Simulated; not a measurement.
# Reflectivity of CdS

Greenockite (CdS), space group P6₃mc (No. 186), with a = 4.150 Å and c = 6.737 Å. The program computed the response with PBE, from independent transitions between the bands, on a mesh of 6 × 6 × 3 k-points, with Gaussian lines of 0.25 eV full width. The curve follows from the dielectric function for the field along the optic axis.

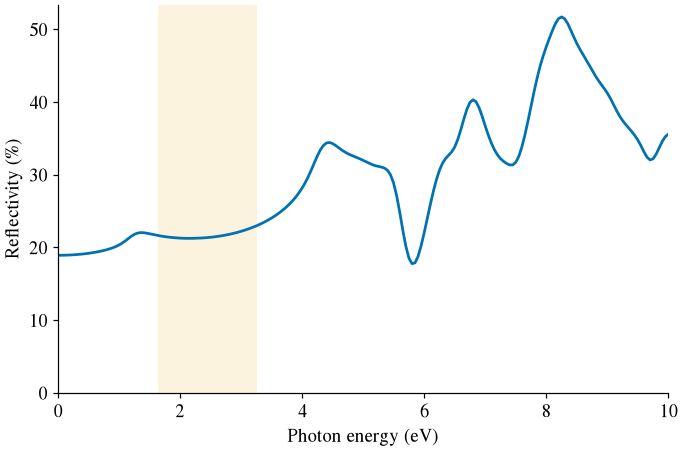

At normal incidence a surface in air reflects 18.9 % of light far below the gap, as long as the ions hold still. In the range shown reflectivity peaks at 8.2 eV with 52 %. Visible light is shaded.

Small bumps, above all near the onset, can be left over from the k-mesh. Excitons are missing, so measured absorption is stronger near its onset. Local fields are left out too. PBE as a rule gives too small a gap, so direct absorption probably starts at a higher energy in the real crystal.

Run time: 37 s on 4 threads of Arm Neoverse V1, shared host (SCF and optical response, PBE, CdS, 4 atoms, k-mesh 6×6×4, cutoff 420 eV, dense mesh 6×6×3).
